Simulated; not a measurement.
## NbB2 (P6/mmm): heat capacity C_V against temperature, fitted and tested on a withheld row

The database entry behind the starting cell differs from later determinations by our own check (an axis about 1.2 % long against later determinations), so it need not match the best structure at ambient conditions.

System: NbB2 (P6/mmm), 1 Nb and 2 B in the cell. Cell as run: a = 3.096, b = 3.096, c = 3.288 Å, angles 90.0, 90.0, 120.0°, 3 atoms. From the study “NbB2 (P6/mmm): from the cell to its phonons”.

Method: DFT PBEsol, scalar-relativistic, plane waves, PAW. Settings shared by all rows: cutoff 420 eV, 18×18×16 k-mesh, 3×3×4 q-mesh, Methfessel-Paxton occupations, smearing width 0.2 eV. The phonon runs are without spin polarisation, although the cell has an odd electron count. These are harmonic frequencies at zero temperature: anharmonic shifts, linewidths and thermal expansion are left out.

Harmonic thermodynamic functions per atom, from the density of states. Interpolated from a 3×3×4 q mesh.

Results; the value marked ? is withheld:

| temperature (K) | heat capacity C_V (J/mol-atom/K) |
| --- | --- |
| 0 | 0.00 |
| 50 | 1.08 |
| 100 | 4.75 |
| 200 | 11.30 |
| 300 | 16.17 |
| 400 | 19.12 |
| 500 | 20.89 |
| 600 | 21.98 |
| 700 | ? |
| 800 | 23.19 |
| 900 | 23.54 |
| 1000 | 23.80 |

Q: What heat capacity C_V should the row at temperature = 700 K hold? Fit a suitable law to the other rows.

**Law.** At high temperature the harmonic heat capacity approaches 3R as C_V = 3R (1 − Θ²/20T²), a straight line in 1/T², with Θ the second-moment Debye temperature. Only rows above 0.85 × 3R are used. In symbols, C_V = c0 + c1 (10⁴/T²), with heat capacity C_V in J/mol-atom/K.

**Fit.** Least squares on 4 rows: the means are 0.0164372 for 10⁴/T² and 23.1275 for the value; the sums about the means are Sxx = 1.8745e-4 and Sxy = -0.019081. So c1 = Sxy/Sxx = -101.793 and c0 = 23.1275 − c1 × 0.0164372 = 24.8007.

```
temperature (K)    10⁴/T²  computed     fit  computed − fit
            600  0.027778     21.98  21.973           0.007
            800  0.015625     23.19  23.210          -0.020
            900  0.012346     23.54  23.544          -0.004
           1000      0.01     23.80  23.783           0.017
```

The intercept, 24.8, stands against 3R = 24.94 J/(mol K). From the slope, Θ = √(−20 × 10⁴ c1 / c0) = 906 K. The 1/T⁴ term that the line leaves out flattens the slope, so this Θ is somewhat low.

**Prediction.** At temperature = 700 K, 10⁴/T² = 0.020408, so the law predicts 22.723 J/mol-atom/K. The computed value is 22.70 J/mol-atom/K, 0.023 below the prediction (0.1 % of it). The row lies between fitted rows, so this is an interpolation. The miss is 1.7 times the rms residual of the fit, 0.014.

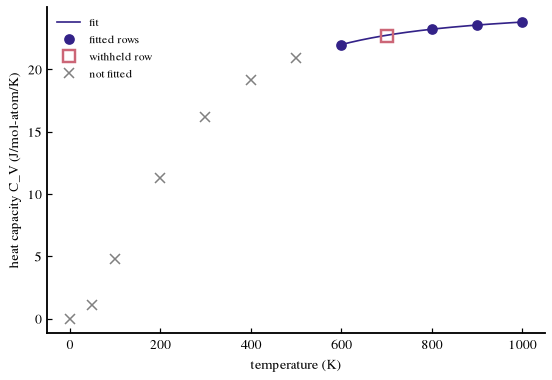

The rows, the fitted law and the withheld row.

The run (DFPT phonons, PBEsol, NbB2, 3 atoms, k-mesh 18×18×16, cutoff 420 eV, q-mesh 3×3×4) took 6.5 min on 4 threads of Arm Neoverse V2, shared host.

[Logs are printed without paths, hosts, clocks, repeated set-up lines and the standing remarks that a program may print on its own settings, such as how far it seeks lower states.]

[Hosts, paths, dates, database ids (printed as entryN), source tags and the programs' standing remarks are cut or masked in the printed files.]
